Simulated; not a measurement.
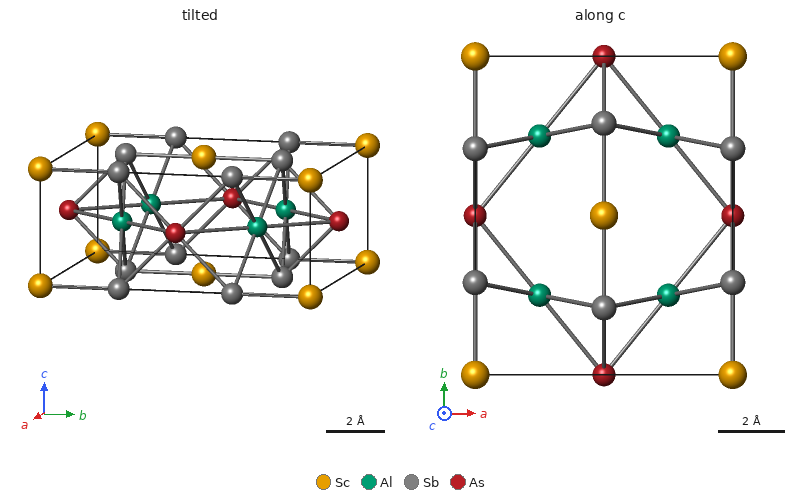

Drawn in the ball-and-stick manner and seen slightly off an axis and along the c axis. The wireframe shows the conventional unit cell. Cell: a = 7.84 Å, b = 9.69 Å, c = 4.11 Å, α = 90.00°, β = 90.00°, γ = 90.00°.

Origin of the cell: a structure type filled with these elements by a generator (whether the compound takes this form wasn't checked). Earlier steps of the study, as a rule a relaxation of our own, may have changed the cell and positions, so they can lie some per cent off the listed ones. The program was used for an electronic-structure calculation on it.

Describe the arrangement of the atoms.

Answer. Its composition is ScAl2Sb2As. Space group: Cmmm (No. 65). Lattice: base-centred orthorhombic. Cell content 2 Sc, 4 Al, 4 Sb, 2 As; Z = 2. Counting atoms within bonding range gives coordination numbers of Sc 2, Al 6, Sb 7 and As 8.

Method used: unnamed code, DFT PBE, scalar-relativistic, plane waves, PAW. It ran with a basis cut at 420 eV, k-points about 0.17 Å⁻¹ apart, Gaussian smearing of 0.1 eV, no spin polarisation.

Is it a metal or an insulator at this level of theory?

Answer. A metal: bands cross the Fermi level.

List the Bader charges.

Answer. Sc +1.21 e; Al +0.61 e; Sb -1.00 e; As -0.44 e.

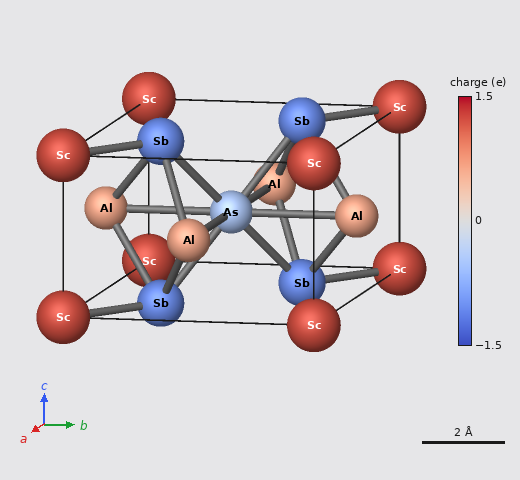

The atoms coloured by those charges. The run's cell of 6 atoms is drawn, so axes and origin can differ from the first picture.

Can this geometry be taken as optimised?

Answer. Yes. All forces vanish to within 0.01 eV/Å. The pressure is 0.0 GPa, close to zero.

Timing: the PBE single point behind this (6 atoms in its input) took 93 s on one thread of Intel Xeon Gold 6455B (Sapphire Rapids), with a peak memory of 0.97 GiB. The command was `dft run input.yaml --threads 1 --pin off --max-ram 2560MiB --backend cpu --events-out ev --progress --plain --runs-dir out`. The host was shared, so the time is rough. The program was a development build.
